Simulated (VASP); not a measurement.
# C: band-structure run (part 1 of 2)

The run: band-structure run of C (P1, 4 atoms in the cell). Method and program: Kohn-Sham DFT of a periodic cell, PBE with TS, VASP PAW PBE potentials, recommended, spin-polarised (VASP 6.6.1).

The structure derives from an entry of the Crystallography Open Database.

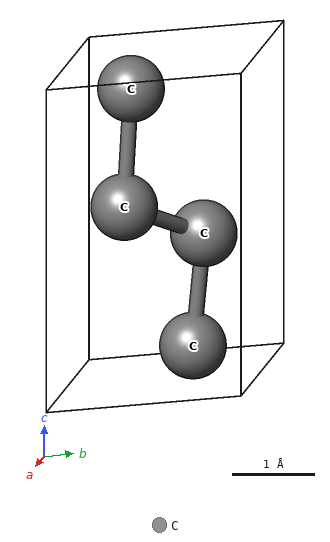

**Figure 1.** The input geometry (ball-and-stick view of the cell of the calculation, seen slightly off an axis). Near neighbours in the crystal (not all of them lie inside the picture): C has 4 C at 1.38 to 1.75 Å.

## INCAR
```
  ALGO = Damped
  EDIFF = 1E-7
  ENCUT = 520
  GGA = PE
  ISIF = 2
  ISMEAR = 0
  ISPIN = 2
  IVDW = 2
  LASPH = T
  LCHARG = F
  LORBIT = 11
  LREAL = F
  LWAVE = F
  MAGMOM = 0.5 -0.5 0.5 -0.5
  NELM = 60
  PREC = Single
  SIGMA = 0.1
  TIME = 0.1
```

## KPOINTS
```
k-points
0
Gamma
  12 12 7
```

## KPOINTS_OPT
```
path GMKGALHA,LM,KH
20
line-mode
reciprocal
 0.0000000000  0.0000000000  0.0000000000  G
 0.5000000000  0.0000000000  0.0000000000  M

 0.5000000000  0.0000000000  0.0000000000  M
 0.3333333333  0.3333333333  0.0000000000  K

 0.3333333333  0.3333333333  0.0000000000  K
 0.0000000000  0.0000000000  0.0000000000  G

 0.0000000000  0.0000000000  0.0000000000  G
 0.0000000000  0.0000000000  0.5000000000  A

 0.0000000000  0.0000000000  0.5000000000  A
 0.5000000000  0.0000000000  0.5000000000  L

 0.5000000000  0.0000000000  0.5000000000  L
 0.3333333333  0.3333333333  0.5000000000  H

 0.3333333333  0.3333333333  0.5000000000  H
 0.0000000000  0.0000000000  0.5000000000  A

 0.5000000000  0.0000000000  0.5000000000  L
 0.5000000000  0.0000000000  0.0000000000  M

 0.3333333333  0.3333333333  0.0000000000  K
 0.3333333333  0.3333333333  0.5000000000  H
```

## POSCAR
```
C
1.0
    2.5221000000      0.0000000000      0.0000000000
   -1.2610500000      2.1842026709      0.0000000000
    0.0000000000      0.0000000000      4.1186000000
C
4
Direct
    0.6669340000      0.3623310000      0.9304550000
    0.3835270000      0.6733660000      0.4201450000
    0.6690670000      0.3279520000      0.5660500000
    0.3417150000      0.6085160000      0.0687150000
```

Command:
```bash
cat potpaw_PBE.64/C/POTCAR > POTCAR
mpirun -np 1 vasp_std > vasp.out
```

## OSZICAR
```
N       E                     dE             d eps       ncg     rms           ort
DAV:   1     0.850801317932E+02    0.85080E+02   -0.89308E+03  6072   0.134E+03
DAV:   2    -0.199700553542E+02   -0.10505E+03   -0.96013E+02  6072   0.302E+02
DAV:   3    -0.339741970858E+02   -0.14004E+02   -0.12994E+02  6072   0.937E+01
DAV:   4    -0.359384401016E+02   -0.19642E+01   -0.18926E+01  6072   0.375E+01
DAV:   5    -0.362561435043E+02   -0.31770E+00   -0.30676E+00  6072   0.123E+01
SDA:   6    -0.345232148820E+02    0.17329E+01   -0.13357E+00  6072   0.134E+01   0.000E+00
DMP:   7    -0.346474821156E+02   -0.12427E+00   -0.17156E+00  6072   0.986E+00   0.115E+01
DMP:   8    -0.347987478952E+02   -0.15127E+00   -0.14120E+00  6072   0.581E+00   0.131E+01
DMP:   9    -0.349172896641E+02   -0.11854E+00   -0.89343E-01  6072   0.286E+00   0.958E+00
DMP:  10    -0.349885474604E+02   -0.71258E-01   -0.46389E-01  6072   0.128E+00   0.530E+00
[... 65 further cycles ...]
DAV:  21     0.940596597205E+04   -0.56421E-04    10112
DAV:  22     0.940596594481E+04   -0.27241E-04     9896
DAV:  23     0.940596593170E+04   -0.13110E-04     9544
DAV:  24     0.940596592537E+04   -0.63329E-05     9336
DAV:  25     0.940596592232E+04   -0.30526E-05     9136
DAV:  26     0.940596592083E+04   -0.14872E-05     9048
DAV:  27     0.940596592013E+04   -0.70679E-06     8872
DAV:  28     0.940596591977E+04   -0.35627E-06     8808
DAV:  29     0.940596591960E+04   -0.17400E-06     8704
DAV:  30     0.940596591950E+04   -0.98536E-07     8660
```

## Parts of OUTCAR
```
EDIFF = 1E-7
   ENCUT = 520
   GGA = PE
   ISIF = 2
   ISMEAR = 0
   ISPIN = 2
   IVDW = 2
   LASPH = T
   LORBIT = 11
   LREAL = F
   NELM = 60
   PREC = Single
  IVDW =   2
  VDW_C6AU =     46.600 au
  VDW_ALPHA =   12.000 au
  VDW_R0AU =    3.590 au
  VDW_RADIUS =    50.000 A
  VDW_IDAMPF =  0
  VDW_S6 =     1.000
  VDW_SR =     0.940
  VDW_D =    20.000

 ion  position               nearest neighbor table
   1  0.667  0.362  0.930-   4 1.38   3 1.50   4 1.60   4 1.75
   2  0.384  0.673  0.420-   4 1.45   3 1.51   3 1.55   3 1.67
   3  0.669  0.328  0.566-   1 1.50   2 1.51   2 1.55   2 1.67
   4  0.342  0.609  0.069-   1 1.38   2 1.45   1 1.60   1 1.75

  LATTYP: Found a hexagonal cell.
 ALAT       =     2.5221000000
 C/A-ratio  =     1.6330042425

  Lattice vectors:

 A1 = (   2.5221000000,   0.0000000000,   0.0000000000)
 A2 = (  -1.2610500000,   2.1842026709,   0.0000000000)
 A3 = (   0.0000000000,   0.0000000000,   4.1186000000)

Analysis of symmetry for initial positions (statically):
=====================================================================
 Subroutine PRICEL returns:
 Original cell was already a primitive cell.

 Routine SETGRP: Setting up the symmetry group for a
 hexagonal supercell.

 Subroutine GETGRP returns: Found  1 space group operations
 (whereof  1 operations were pure point group operations)
 out of a pool of 24 trial point group operations.

The static configuration has the point symmetry C_1 .

Analysis of symmetry for dynamics (positions and initial velocities):
=====================================================================
 Subroutine PRICEL returns:
 Original cell was already a primitive cell.

 Routine SETGRP: Setting up the symmetry group for a
 hexagonal supercell.

 Subroutine GETGRP returns: Found  1 space group operations
 (whereof  1 operations were pure point group operations)
 out of a pool of 24 trial point group operations.

The dynamic configuration has the point symmetry C_1 .

Analysis of structural, dynamic, and magnetic symmetry:
=====================================================================
 Subroutine PRICEL returns:
 Original cell was already a primitive cell.

 Routine SETGRP: Setting up the symmetry group for a
 hexagonal supercell.

 Subroutine GETGRP returns: Found  1 space group operations
 (whereof  1 operations were pure point group operations)
 out of a pool of 24 trial point group operations.

The overall configuration has the point symmetry C_1 .

 Subroutine INISYM returns: Found  1 space group operations
 (whereof  1 operations are pure point group operations),
 and found     1 'primitive' translations

----------------------------------------------------------------------------------------

                                     Primitive cell

  volume of cell :      22.6885

  direct lattice vectors                    reciprocal lattice vectors
     2.522100000  0.000000000  0.000000000     0.396494984  0.228916486  0.000000000
    -1.261050000  2.184202671  0.000000000     0.000000000  0.457832972  0.000000000
     0.000000000  0.000000000  4.118600000     0.000000000  0.000000000  0.242800952

  length of vectors
     2.522100000  2.522100000  4.118600000     0.457832972  0.457832972  0.242800952

  position of ions in fractional coordinates (direct lattice)
     0.666934000  0.362331000  0.930455000
     0.383527000  0.673366000  0.420145000
     0.669067000  0.327952000  0.566050000
     0.341715000  0.608516000  0.068715000

  ion indices of the primitive-cell ions
   primitive index   ion index
                 1           1
                 2           2
                 3           3
                 4           4

----------------------------------------------------------------------------------------

 KPOINTS: k-points

Automatic generation of k-mesh.
 Grid dimensions read from file:
 generate k-points for:   12   12    7

 Generating k-lattice:

  Cartesian coordinates                     Fractional coordinates (reciprocal lattice)
     0.033041249  0.019076374  0.000000000     0.083333333  0.000000000  0.000000000
     0.000000000  0.038152748  0.000000000     0.000000000  0.083333333  0.000000000
     0.000000000  0.000000000  0.034685850     0.000000000  0.000000000  0.142857143

  Length of vectors
     0.038152748  0.038152748  0.034685850

  Shift w.r.t. Gamma in fractional coordinates (k-lattice)
     0.000000000  0.000000000  0.000000000

 Subroutine IBZKPT returns following result:
 ===========================================

 Found    506 irreducible k-points:

 Following reciprocal coordinates:
            Coordinates               Weight
  0.000000  0.000000  0.000000      1.000000
  0.083333  0.000000  0.000000      2.000000
  0.000000  0.083333  0.000000      2.000000
 -0.083333  0.083333  0.000000      2.000000
  0.166667  0.000000  0.000000      2.000000
  0.000000  0.166667  0.000000      2.000000
 -0.166667  0.166667  0.000000      2.000000
  0.250000  0.000000  0.000000      2.000000
  0.000000  0.250000  0.000000      2.000000
 -0.250000  0.250000  0.000000      2.000000
  0.333333  0.000000  0.000000      2.000000
  0.000000  0.333333  0.000000      2.000000
 -0.333333  0.333333  0.000000      2.000000
  0.416667 -0.000000  0.000000      2.000000
  0.000000  0.416667  0.000000      2.000000
 -0.416667  0.416667  0.000000      2.000000
  0.500000  0.000000  0.000000      1.000000
  0.000000  0.500000  0.000000      1.000000
  0.500000  0.500000  0.000000      1.000000
  0.083333  0.083333  0.000000      2.000000
 -0.083333  0.166667  0.000000      2.000000
 -0.166667  0.083333  0.000000      2.000000
  0.166667  0.083333  0.000000      2.000000
 -0.083333  0.250000  0.000000      2.000000
 [... further k-points ...]
   k-points           NKPTS =    506   k-points in BZ     NKDIM =    506   number of bands    NBANDS=     12
   number of dos      NEDOS =    301   number of ions     NIONS =      4
   total plane-waves  NPLWV =  12800
   dimension x,y,z NGX =    20 NGY =   20 NGZ =   32
   dimension x,y,z NGXF=    20 NGYF=   20 NGZF=   32
   ions per type =               4
   NGX,Y,Z   is equivalent  to a cutoff of  13.18, 13.18, 12.92 a.u.
   NGXF,Y,Z  is equivalent  to a cutoff of  13.18, 13.18, 12.92 a.u.
 SYSTEM =  unknown system
   PREC   = single    normal or accurate (medium, high low for compatibility)
   ISTART =      0    job   : 0-new  1-cont  2-samecut
   ICHARG =      2    charge: 1-file 2-atom 10-const
   ISPIN  =      2    spin polarized calculation?
   LNONCOLLINEAR =      F non collinear calculations
   LSORBIT =      F    spin-orbit coupling
   LASPH  =      T    aspherical Exc in radial PAW
   ENCUT  =  520.0 eV  38.22 Ry    6.18 a.u.   4.69  4.69  7.66*2*pi/ulx,y,z
   NELM   =     60;   NELMIN=  2; NELMDL= -5     # of ELM steps
   EDIFF  = 0.1E-06   stopping-criterion for ELM
   LREAL  =      F    real-space projection
   EDIFFG = 0.1E-05   stopping-criterion for IOM
   NSW    =      0    number of steps for IOM
   IBRION =     -1    ionic relax: 0-MD 1-quasi-New 2-CG
   NFREE  =      0    steps in history (QN), initial steepest desc. (CG)
   ISIF   =      2    stress and relaxation
   ISYM   =      2    0-nonsym 1-usesym 2-fastsym
   POTIM  = 0.5000    time-step for ionic-motion
   TEBEG  =    0.0;   TEEND  =   0.0 temperature during run
   PSTRESS=    0.0 pullay stress
   NELECT =      16.0000    total number of electrons
   NUPDOWN=      -1.0000    fix difference up-down
   EMIN   =  10.00;   EMAX   =-10.00  energy-range for DOS
   EFERMI =   0.00;   METHOD = LEGACY
   ISMEAR =     0;   SIGMA  =   0.10  broadening in eV -4-tet -1-fermi 0-gaus
   EFERMI_NEDOS =   21; number of points for ismear=-14 and -15
   IALGO  =     53    algorithm
   IMIX   =      4    mixing-type and parameters
     AMIX     =   0.40;   BMIX     =  1.00
     AMIX_MAG =   1.60;   BMIX_MAG =  1.00
  volume/ion in A,a.u.               =       5.67        38.28
  Fermi-wavevector in a.u.,A,eV,Ry     =   1.457180  2.753671 28.890252  2.123374
  Thomas-Fermi vector in A             =   2.574012
   LORBIT       =     11    0 simple, 1 ext, 2 COOP (PROOUT), +10 PAW based schemes
   GGA     = PE    functional components
   LHFCALC =     F    Hartree Fock is set to
   AEXX    =    0.0000 exact exchange contribution
   IVDW    =     2    specifies the selected vdW correction
   LEPSILON=     F    determine dielectric tensor
   LRPA    =     F    only Hartree local field effects (RPA)
 spin polarized calculation
 Gauss-broadening in eV      SIGMA  =   0.10
  energy-cutoff  :      520.00
  volume of cell :       22.69
 maximum number of plane-waves:       625
   NGX =  9   NGY =  9   NGZ = 15

 number of electron      15.9999996 magnetization      -0.0000014

 number of electron      15.9999996 magnetization       0.0000005
```
